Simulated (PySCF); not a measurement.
# C₄H₁₂Ge: fields and orbitals, part 2 of 4

Aim: take C₄H₁₂Ge and see where an electron leaves and enters, analyse its density (charges, bond critical points, surface potential), compute its lowest excited states, localise its valence orbitals and measure its response to a uniform field.

PySCF 2.14.0; Gaussian basis, gas phase. The steps go on from the part before.

### Step 4. Density, bond paths and surface potential (PBE0/cc-pvdz)

Input file input.py:

```python
import numpy as np
from pyscf import gto, scf, dft
from pyscf.scf import atom_ks, atom_hf
from scipy.linalg import block_diag

def solve(mol, dm0=None, hcore=None):
    mf = (dft.UKS if mol.spin else dft.RKS)(mol, xc='pbe0')
    mf.grids.level = 3
    mf = mf.density_fit(auxbasis='def2-universal-jkfit')
    mf.conv_tol, mf.max_cycle = 1e-8, 80
    if hcore is not None:
        mf.get_hcore = lambda *args: hcore
    mf.kernel(dm0)
    if not mf.converged:
        mf = mf.newton().run(mf.mo_coeff, mf.mo_occ, max_cycle=30)
    assert mf.converged, 'SCF not converged'
    return mf

mol = gto.M(atom='''
C      0.98214     1.08682    -1.34211
Ge    -0.00034    -0.00014     0.00052
C     -1.03139    -1.42542    -0.92407
C      1.29738    -0.82973     1.25615
C     -1.24977     1.16808     1.01232
H      0.29491     1.53171    -2.05633
H      1.68742     0.47209    -1.89486
H      1.53453     1.88748    -0.86272
H     -0.37183    -2.06369    -1.50536
H     -1.76295    -0.99443    -1.60224
H     -1.55827    -2.04779    -0.20920
H      2.00051    -1.46225     0.72321
H      1.88762    -0.06716     1.75970
H      0.78534    -1.44024     1.99374
H     -1.81593     0.59343     1.73705
H     -1.95391     1.65263     0.34171
H     -0.70670     1.94423     1.54478
''', basis='cc-pvdz', charge=0, spin=0, verbose=4)
mf = solve(mol)
mf.analyze()
# spherically averaged free atoms, for the promolecule
atm = atom_ks.get_atm_nrks(mol, xc='pbe0')
pro = block_diag(*[(atm[a[0]][2] * atm[a[0]][3]) @ atm[a[0]][2].T for a in mol._atom])
np.savez('result.npz', e=mf.e_tot, c=mf.mo_coeff, occ=mf.mo_occ, eps=mf.mo_energy, pro=pro, dip=mf.dip_moment(verbose=0), s2=mf.spin_square()[0])
```

Run with:

```
$ OMP_NUM_THREADS=1 python input.py
```

What it wrote:

```text
[ENV] PYSCF_TMPDIR <dir>
[ENV] PYSCF_MAX_MEMORY 1650
[INPUT] verbose = 4
[INPUT] num. atoms = 17
[INPUT] num. electrons = 68
[INPUT] charge = 0
[INPUT] spin (= nelec alpha-beta = 2S) = 0
[INPUT] symmetry False subgroup None
[INPUT] Mole.unit = angstrom
[INPUT] Symbol           X                Y                Z      unit          X                Y                Z       unit  Magmom
[INPUT]  1 C      0.982140000000   1.086820000000  -1.342110000000 AA    1.855975615980   2.053792146700  -2.536220329040 Bohr   0.0
[INPUT]  2 Ge    -0.000340000000  -0.000140000000   0.000520000000 AA   -0.000642506882  -0.000264561657   0.000982657585 Bohr   0.0
[INPUT]  3 C     -1.031390000000  -1.425420000000  -0.924070000000 AA   -1.949044627615  -2.693653412478  -1.746239219927 Bohr   0.0
[INPUT]  4 C      1.297380000000  -0.829730000000   1.256150000000 AA    2.451692879488  -1.567962457335   2.373779471372 Bohr   0.0
[INPUT]  5 C     -1.249770000000   1.168080000000   1.012320000000 AA   -2.361723018698   2.207351291582   1.913007550420 Bohr   0.0
[INPUT]  6 H      0.294910000000   1.531710000000  -2.056330000000 AA    0.557299131395   2.894512402258  -3.885900521727 Bohr   0.0
[INPUT]  7 H      1.687420000000   0.472090000000  -1.894860000000 AA    3.188761657114   0.892120806146  -3.580766444393 Bohr   0.0
[INPUT]  8 H      1.534530000000   1.887480000000  -0.862720000000 AA    2.899841429929   3.566820265594  -1.630304522185 Bohr   0.0
[INPUT]  9 H     -0.371830000000  -2.063690000000  -1.505360000000 AA   -0.702656864897  -3.899808906004  -2.844718118875 Bohr   0.0
[INPUT] 10 H     -1.762950000000  -0.994430000000  -1.602240000000 AA   -3.331492671302  -1.879200350051  -3.027794785823 Bohr   0.0
[INPUT] 11 H     -1.558270000000  -2.047790000000  -0.209200000000 AA   -2.944703528126  -3.869762260623  -0.395330705259 Bohr   0.0
[INPUT] 12 H      2.000510000000  -1.462250000000   0.723210000000 AA    3.780416009454  -2.763252025645   1.366668830547 Bohr   0.0
[INPUT] 13 H      1.887620000000  -0.067160000000   1.759700000000 AA    3.567084827252  -0.126914006526   3.325351061397 Bohr   0.0
[INPUT] 14 H      0.785340000000  -1.440240000000   1.993740000000 AA    1.484077514666  -2.721659153644   3.767622563590 Bohr   0.0
[INPUT] 15 H     -1.815930000000   0.593430000000   1.737050000000 AA   -3.431610361381   1.121420174101   3.282548764676 Bohr   0.0
[INPUT] 16 H     -1.953910000000   1.652630000000   0.341710000000 AA   -3.692354772049   3.123018085240   0.645738314025 Bohr   0.0
[INPUT] 17 H     -0.706700000000   1.944230000000   1.544780000000 AA   -1.335469452230   3.674062223163   2.919211122706 Bohr   0.0

nuclear repulsion = 395.483500825279
number of shells = 62
number of NR pGTOs = 265
number of NR cGTOs = 143
basis = cc-pvdz
ecp = {}

******** <class 'pyscf.df.df_jk.DFRKS'> ********
method = DFRKS
initial guess = minao
damping factor = 0
level_shift factor = 0
DIIS = <class 'pyscf.scf.diis.CDIIS'>
diis_start_cycle = 1
diis_space = 8
diis_damp = 0
SCF conv_tol = 1e-08
SCF conv_tol_grad = None
SCF max_cycles = 80
direct_scf = False
XC library pyscf.dft.libxc version 7.0.0
    S. Lehtola, C. Steigemann, M. J.T. Oliveira, and M. A.L. Marques.,  SoftwareX 7, 1–5 (2018)
XC functionals = pbe0
    C. Adamo and V. Barone.,  J. Chem. Phys. 110, 6158 (1999)
    M. Ernzerhof and G. E. Scuseria.,  J. Chem. Phys. 110, 5029 (1999)
radial grids:
    Treutler-Ahlrichs [JCP 102, 346 (1995); DOI:10.1063/1.469408] (M4) radial grids

becke partition: Becke, JCP 88, 2547 (1988); DOI:10.1063/1.454033
pruning grids: <function nwchem_prune at 0x79d6b1a6b600>
grids dens level: 3
symmetrized grids: False
atomic radii adjust function: <function treutler_atomic_radii_adjust at 0x79d6b1a6bba0>
small_rho_cutoff = 0
Set gradient conv threshold to 0.0001
Initial guess from minao.
tot grids = 194808
******** <class 'pyscf.df.df.DF'> ********
auxbasis = def2-universal-jkfit
init E= -2235.52282583214
  HOMO = -0.343860056545356  LUMO = -0.00130920167788151  gap/eV = 9.32128
cycle= 1 E= -2236.10244491551  delta_E= -0.58  |g|= 0.546  |ddm|= 3.35
  HOMO = -0.239943888198956  LUMO = 0.078513038544898  gap/eV = 8.66565
cycle= 2 E= -2236.0916045015  delta_E= 0.0108  |g|= 0.578  |ddm|= 0.943
  HOMO = -0.292155534920307  LUMO = 0.057271620188843  gap/eV = 9.50840
cycle= 3 E= -2236.18059090756  delta_E= -0.089  |g|= 0.00839  |ddm|= 0.485
  HOMO = -0.291991968698797  LUMO = 0.0575320606439425  gap/eV = 9.51103
cycle= 4 E= -2236.18061194178  delta_E= -2.1e-05  |g|= 0.00216  |ddm|= 0.0119
  HOMO = -0.292138011687778  LUMO = 0.0574839531273637  gap/eV = 9.51370
cycle= 5 E= -2236.18061279963  delta_E= -8.58e-07  |g|= 0.000327  |ddm|= 0.00248
  HOMO = -0.29210906183126  LUMO = 0.0574849891668818  gap/eV = 9.51294
cycle= 6 E= -2236.18061281476  delta_E= -1.51e-08  |g|= 0.000208  |ddm|= 0.000507
  HOMO = -0.292124071584181  LUMO = 0.0574814576238896  gap/eV = 9.51325
cycle= 7 E= -2236.18061282698  delta_E= -1.22e-08  |g|= 2.19e-05  |ddm|= 0.000198
  HOMO = -0.292126843442902  LUMO = 0.0574808841550722  gap/eV = 9.51331
cycle= 8 E= -2236.18061282708  delta_E= -9.64e-11  |g|= 9.67e-06  |ddm|= 3.18e-05
  HOMO = -0.292124358438563  LUMO = 0.0574816743246442  gap/eV = 9.51326
Extra cycle  E= -2236.18061282708  delta_E= -5.46e-12  |g|= 1e-05  |ddm|= 1.94e-05
converged SCF energy = -2236.18061282708
**** SCF Summaries ****
Total Energy =                       -2236.180612827084587
Nuclear Repulsion Energy =             395.483500825279179
One-electron Energy =                -3895.369915521672738
Two-electron Energy =                 1263.705801869308971
Two-electron Coulomb Energy =         1368.509647013368976
DFT Exchange-Correlation Energy =     -104.803845144060034
HOMO-LUMO gap [eV] =                     9.513264712440396
**** MO energy ****
MO #1   energy= -399.109183064812  occ= 2
MO #2   energy= -49.9262727967749  occ= 2
MO #3   energy= -44.407888633022   occ= 2
MO #4   energy= -44.4078841032307  occ= 2
MO #5   energy= -44.4078799334406  occ= 2
MO #6   energy= -10.2110298293382  occ= 2
MO #7   energy= -10.2109431716031  occ= 2
MO #8   energy= -10.2108546727629  occ= 2
MO #9   energy= -10.2107991722261  occ= 2
MO #10  energy= -6.27447916483681  occ= 2
MO #11  energy= -4.4281669993214   occ= 2
MO #12  energy= -4.42815301973575  occ= 2
MO #13  energy= -4.42813911767992  occ= 2
MO #14  energy= -1.22018063144756  occ= 2
MO #15  energy= -1.2201733243927   occ= 2
MO #16  energy= -1.22016626846093  occ= 2
MO #17  energy= -1.21801319772593  occ= 2
MO #18  energy= -1.21799166570419  occ= 2
MO #19  energy= -0.731627674091704 occ= 2
MO #20  energy= -0.692002704996052 occ= 2
MO #21  energy= -0.691892073799994 occ= 2
MO #22  energy= -0.691815977096764 occ= 2
MO #23  energy= -0.480219370371853 occ= 2
MO #24  energy= -0.41753309212163  occ= 2
MO #25  energy= -0.416222417838707 occ= 2
MO #26  energy= -0.415433514678224 occ= 2
MO #27  energy= -0.403506134739046 occ= 2
MO #28  energy= -0.402185228921389 occ= 2
MO #29  energy= -0.391146040615204 occ= 2
MO #30  energy= -0.390332586715867 occ= 2
MO #31  energy= -0.388641399031542 occ= 2
MO #32  energy= -0.292705762761256 occ= 2
MO #33  energy= -0.292436480871933 occ= 2
MO #34  energy= -0.292124358438563 occ= 2
MO #35  energy= 0.0574816743246442 occ= 0
MO #36  energy= 0.0971412514309269 occ= 0
MO #37  energy= 0.0971470753481129 occ= 0
MO #38  energy= 0.0972363547361292 occ= 0
MO #39  energy= 0.126143528911307  occ= 0
MO #40  energy= 0.126252783408849  occ= 0
MO #41  energy= 0.126539844432297  occ= 0
MO #42  energy= 0.142649914943572  occ= 0
MO #43  energy= 0.160201877805127  occ= 0
MO #44  energy= 0.160391997745702  occ= 0
MO #45  energy= 0.172070138111063  occ= 0
MO #46  energy= 0.172616201490108  occ= 0
MO #47  energy= 0.172648723782346  occ= 0
MO #48  energy= 0.181507883116833  occ= 0
MO #49  energy= 0.181779244223763  occ= 0
MO #50  energy= 0.182268729401522  occ= 0
MO #51  energy= 0.344512174987274  occ= 0
MO #52  energy= 0.344866958674153  occ= 0
MO #53  energy= 0.386648724321598  occ= 0
MO #54  energy= 0.387049613583547  occ= 0
...
pop of  12 H 2pz          0.00037
pop of  13 H 1s           0.88073
pop of  13 H 2s           0.00748
pop of  13 H 2px          0.00036
pop of  13 H 2py          0.00046
pop of  13 H 2pz          0.00066
pop of  14 H 1s           0.88059
pop of  14 H 2s           0.00746
pop of  14 H 2px          0.00045
pop of  14 H 2py          0.00041
pop of  14 H 2pz          0.00062
pop of  15 H 1s           0.88112
pop of  15 H 2s           0.00739
pop of  15 H 2px          0.00061
pop of  15 H 2py          0.00036
pop of  15 H 2pz          0.00050
pop of  16 H 1s           0.88116
pop of  16 H 2s           0.00739
pop of  16 H 2px          0.00038
pop of  16 H 2py          0.00071
pop of  16 H 2pz          0.00038
 ** Mulliken atomic charges  **
charge of    0C =     -0.52376
charge of    1Ge =      0.77325
charge of    2C =     -0.52380
charge of    3C =     -0.52359
charge of    4C =     -0.52379
charge of    5H =      0.11006
charge of    6H =      0.10997
charge of    7H =      0.11046
charge of    8H =      0.11006
charge of    9H =      0.10998
charge of   10H =      0.11043
charge of   11H =      0.11016
charge of   12H =      0.10980
charge of   13H =      0.11031
charge of   14H =      0.11047
charge of   15H =      0.11001
charge of   16H =      0.10998
Dipole moment(X, Y, Z, Debye):  0.00862,  0.00043, -0.01166
Spherically averaged atomic KS for {'C', 'Ge', 'H'}

******** <class 'pyscf.scf.atom_ks.AtomSphAverageRKS'> ********
method = AtomSphAverageRKS
initial guess = vsap
damping factor = 0
level_shift factor = 0
diis_start_cycle = 1
diis_space = 12
SCF conv_tol = 1e-09
SCF conv_tol_grad = None
SCF max_cycles = 50
direct_scf = True
direct_scf_tol = 1e-13
XC library pyscf.dft.libxc version 7.0.0
    S. Lehtola, C. Steigemann, M. J.T. Oliveira, and M. A.L. Marques.,  SoftwareX 7, 1–5 (2018)
XC functionals = pbe0
    C. Adamo and V. Barone.,  J. Chem. Phys. 110, 6158 (1999)
    M. Ernzerhof and G. E. Scuseria.,  J. Chem. Phys. 110, 5029 (1999)
radial grids:
    Treutler-Ahlrichs [JCP 102, 346 (1995); DOI:10.1063/1.469408] (M4) radial grids

becke partition: Becke, JCP 88, 2547 (1988); DOI:10.1063/1.454033
pruning grids: <function nwchem_prune at 0x79d6b1a6b600>
grids dens level: 3
symmetrized grids: False
atomic radii adjust function: <function treutler_atomic_radii_adjust at 0x79d6b1a6bba0>
User specified grid scheme (100, 434)
small_rho_cutoff = 0
Set gradient conv threshold to 3.16228e-05
tot grids = 24752
init E= 357.828390813775
cycle= 1 E= 357.816223986987  delta_E= -0.0122  |g|=    0  |ddm|= 0.396
cycle= 2 E= 357.813392290624  delta_E= -0.00283  |g|=    0  |ddm|= 0.167
cycle= 3 E= 357.812550418342  delta_E= -0.000842  |g|=    0  |ddm|= 0.0861
cycle= 4 E= 357.812386778112  delta_E= -0.000164  |g|=    0  |ddm|= 0.041
cycle= 5 E= 357.812338365934  delta_E= -4.84e-05  |g|=    0  |ddm|= 0.0206
cycle= 6 E= 357.812328993039  delta_E= -9.37e-06  |g|=    0  |ddm|= 0.00983
cycle= 7 E= 357.812326228629  delta_E= -2.76e-06  |g|=    0  |ddm|= 0.00491
cycle= 8 E= 357.812325691821  delta_E= -5.37e-07  |g|=    0  |ddm|= 0.00235
cycle= 9 E= 357.812325533618  delta_E= -1.58e-07  |g|=    0  |ddm|= 0.00118
cycle= 10 E= 357.812325502874  delta_E= -3.07e-08  |g|=    0  |ddm|= 0.000563
cycle= 11 E= 357.812325493815  delta_E= -9.06e-09  |g|=    0  |ddm|= 0.000281
cycle= 12 E= 357.812325492054  delta_E= -1.76e-09  |g|=    0  |ddm|= 0.000135
cycle= 13 E= 357.81232549141  delta_E= -6.44e-10  |g|=    0  |ddm|= 3.95e-05
Extra cycle  E= 357.8123254914  delta_E= -9.83e-12  |g|=    0  |ddm|= 1.01e-05
Atomic HF for atom  C  converged. SCF energy = 357.8123254914

******** <class 'pyscf.scf.atom_ks.AtomSphAverageRKS'> ********
method = AtomSphAverageRKS
initial guess = vsap
damping factor = 0
level_shift factor = 0
diis_start_cycle = 1
diis_space = 12
SCF conv_tol = 1e-09
SCF conv_tol_grad = None
SCF max_cycles = 50
direct_scf = True
direct_scf_tol = 1e-13
XC library pyscf.dft.libxc version 7.0.0
    S. Lehtola, C. Steigemann, M. J.T. Oliveira, and M. A.L. Marques.,  SoftwareX 7, 1–5 (2018)
XC functionals = pbe0
    C. Adamo and V. Barone.,  J. Chem. Phys. 110, 6158 (1999)
    M. Ernzerhof and G. E. Scuseria.,  J. Chem. Phys. 110, 5029 (1999)
radial grids:
    Treutler-Ahlrichs [JCP 102, 346 (1995); DOI:10.1063/1.469408] (M4) radial grids

becke partition: Becke, JCP 88, 2547 (1988); DOI:10.1063/1.454033
pruning grids: <function nwchem_prune at 0x79d6b1a6b600>
grids dens level: 3
symmetrized grids: False
atomic radii adjust function: <function treutler_atomic_radii_adjust at 0x79d6b1a6bba0>
User specified grid scheme (100, 434)
small_rho_cutoff = 0
Set gradient conv threshold to 3.16228e-05
tot grids = 22928
init E= -1681.05255459897
cycle= 1 E= -1681.06526273128  delta_E= -0.0127  |g|=    0  |ddm|= 0.232
cycle= 2 E= -1681.06693786254  delta_E= -0.00168  |g|=    0  |ddm|= 0.148
cycle= 3 E= -1681.06740373564  delta_E= -0.000466  |g|=    0  |ddm|= 0.0804
cycle= 4 E= -1681.06751255976  delta_E= -0.000109  |g|=    0  |ddm|= 0.0416
cycle= 5 E= -1681.06754344173  delta_E= -3.09e-05  |g|=    0  |ddm|= 0.0209
cycle= 6 E= -1681.06754970923  delta_E= -6.27e-06  |g|=    0  |ddm|= 0.0102
cycle= 7 E= -1681.06755167705  delta_E= -1.97e-06  |g|=    0  |ddm|= 0.00511
cycle= 8 E= -1681.06755202351  delta_E= -3.46e-07  |g|=    0  |ddm|= 0.0024
cycle= 9 E= -1681.06755213219  delta_E= -1.09e-07  |g|=    0  |ddm|= 0.0012
cycle= 10 E= -1681.06755215133  delta_E= -1.91e-08  |g|=    0  |ddm|= 0.000565
cycle= 11 E= -1681.06755215733  delta_E= -6e-09  |g|=    0  |ddm|= 0.000283
cycle= 12 E= -1681.06755215876  delta_E= -1.42e-09  |g|=    0  |ddm|= 7.14e-05
cycle= 13 E= -1681.06755215881  delta_E= -4.82e-11  |g|=    0  |ddm|= 1.16e-05
Extra cycle  E= -1681.06755215881  delta_E= -9.09e-13  |g|=    0  |ddm|= 5.91e-06
Atomic HF for atom  Ge  converged. SCF energy = -1681.06755215881

******** <class 'pyscf.scf.atom_ks.AtomSphAverageRKS'> ********
method = AtomSphAverageRKS
initial guess = vsap
damping factor = 0
level_shift factor = 0
diis_start_cycle = 1
diis_space = 12
SCF conv_tol = 1e-09
SCF conv_tol_grad = None
SCF max_cycles = 50
direct_scf = True
direct_scf_tol = 1e-13
XC library pyscf.dft.libxc version 7.0.0
    S. Lehtola, C. Steigemann, M. J.T. Oliveira, and M. A.L. Marques.,  SoftwareX 7, 1–5 (2018)
XC functionals = pbe0
    C. Adamo and V. Barone.,  J. Chem. Phys. 110, 6158 (1999)
    M. Ernzerhof and G. E. Scuseria.,  J. Chem. Phys. 110, 5029 (1999)
radial grids:
    Treutler-Ahlrichs [JCP 102, 346 (1995); DOI:10.1063/1.469408] (M4) radial grids

becke partition: Becke, JCP 88, 2547 (1988); DOI:10.1063/1.454033
pruning grids: <function nwchem_prune at 0x79d6b1a6b600>
grids dens level: 3
symmetrized grids: False
atomic radii adjust function: <function treutler_atomic_radii_adjust at 0x79d6b1a6bba0>
User specified grid scheme (100, 434)
small_rho_cutoff = 0
Set gradient conv threshold to 3.16228e-05
tot grids = 26240
init E= 395.056776605007
cycle= 1 E= 395.049391208135  delta_E= -0.00739  |g|=    0  |ddm|= 0.207
cycle= 2 E= 395.049376809937  delta_E= -1.44e-05  |g|=    0  |ddm|= 0.00911
cycle= 3 E= 395.049376754742  delta_E= -5.52e-08  |g|=    0  |ddm|= 0.000564
cycle= 4 E= 395.049376754535  delta_E= -2.07e-10  |g|=    0  |ddm|= 3.45e-05
Extra cycle  E= 395.049376754534  delta_E= -7.96e-13  |g|=    0  |ddm|= 2.11e-06
Atomic HF for atom  H  converged. SCF energy = 395.049376754534
```

It took 10 s on 1 thread of AMD EPYC 9R45 (Zen 5), shared host; peak memory 0.6 GiB.

### Step 5. Analysis of result.npz

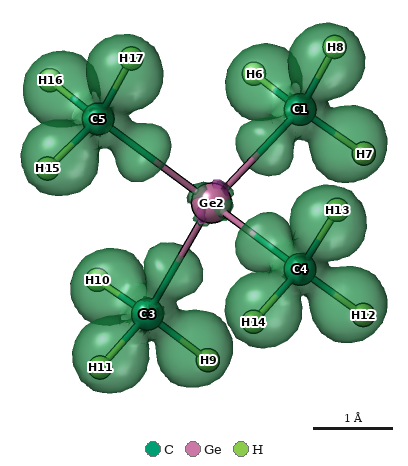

Deformation density (molecule less spherical, spin-averaged free atoms at the same positions), surfaces at ±0.15 e/Å³; green: gain, purple: loss.

*Describe the bonding that the map shows.*

C5–H15, C1–H8 and C3–H11: +0.63 e/Å³ at the bond critical point (bond length 1.08 Å, Mayer order 1.0). C4–H12, C4–H14, C3–H9, C1–H6 and 5 more like them: +0.63 e/Å³ at the bond critical point (bond length 1.09 Å, Mayer order 1.0). Ge2–C4, Ge2–C3, C1–Ge2 and Ge2–C5: +0.16 e/Å³ at the bond critical point (bond length 1.99 Å, Mayer order 1.0). In all, 3.5 electrons are displaced relative to the promolecule.

*Where do the Hirshfeld charges lie?*

The highest Hirshfeld charge is on Ge2 (+0.41 e), the lowest on C1, C3, C4 and C5 (−0.21 e).

```csv
atom,charge (e)
C1,−0.21
Ge2,+0.41
C3,−0.21
C4,−0.21
C5,−0.21
H6,+0.04
H7,+0.04
H8,+0.04
H9,+0.04
H10,+0.04
H11,+0.04
H12,+0.03
H13,+0.04
H14,+0.04
H15,+0.04
H16,+0.04
H17,+0.04
```

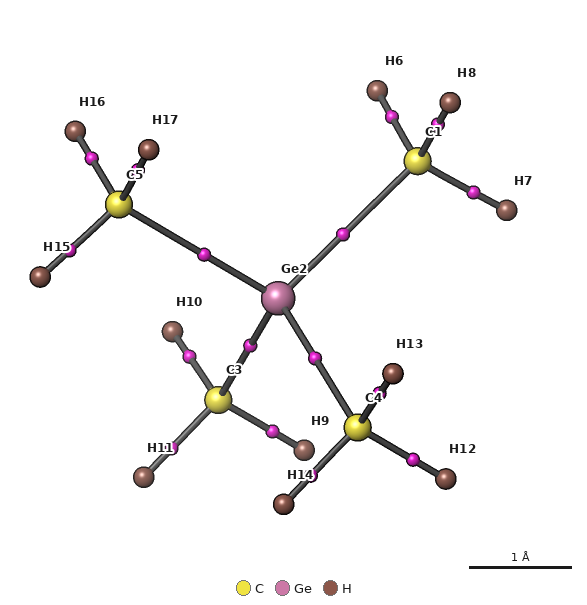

Molecular graph of the electron density (QTAIM): bond paths, bond critical points (magenta), ring points (cyan, if any); weak paths are dashed.

*How many critical points of each kind are there, and does the count close?*

17 nuclei, 16 bond, 0 ring and 0 cage critical points: 17 − 16 + 0 − 0 = 1, as the Poincaré–Hopf relation requires.

*Tabulate density, Laplacian, ellipticity and energy density at the bond critical points (atomic units).*

| bond | length (Å) | ρ (a.u.) | ∇²ρ (a.u.) | ε | H (a.u.) |
| --- | --- | --- | --- | --- | --- |
| C5–H15 (×3) | 1.084 | 0.272 | −0.96 | 0.02 | −0.289 |
| C4–H12 (×9) | 1.086 | 0.271 | −0.95 | 0.02 | −0.288 |
| Ge2–C4 (×4) | 1.987 | 0.120 | +0.07 | 0.00 | −0.069 |

*What kind of interaction is Ge2–C4?*

Polar or intermediate (positive Laplacian, negative energy density H): ρ = 0.120, ∇²ρ = +0.07, H = −0.069 a.u.

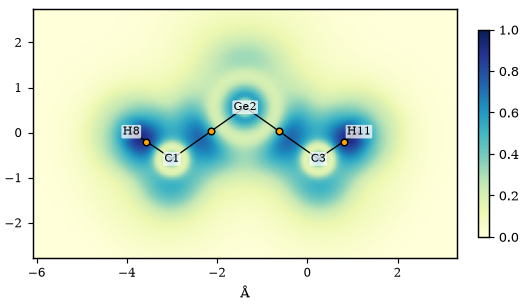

Localised orbital locator (LOL) in the plane of C1, Ge2, C3, H8 and H11, with bond paths and bond critical points (dots).

*Rank the bonds in the plane by LOL at their critical points.*

C1–H8 and C3–H11: about 0.87; Ge2–C3 and C1–Ge2: about 0.49. Values above 0.5 mark slow, localised electrons, as in shared pairs; low values at a critical point mark a polar or closed-shell contact whose critical point lies between the shells.

*Where along C1–H8 does the critical point lie?*

0.68 Å from C1 and 0.40 Å from H8.

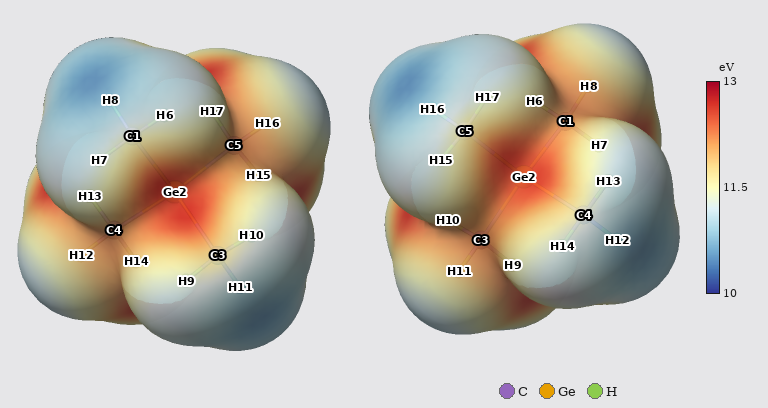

Average local ionisation energy on the surface of electron density 0.001 a.u. (back view left, front view right).

*Which sites does this map single out for attack by an electrophile?*

The lowest local ionisation energy is 10.4 eV, about equally far (1.8 Å) from C5, H15, H16 and H17, and at symmetry-equivalent points. For comparison, the highest occupied orbital lies at −7.9 eV.

(Part 2 of 4 ends here.)
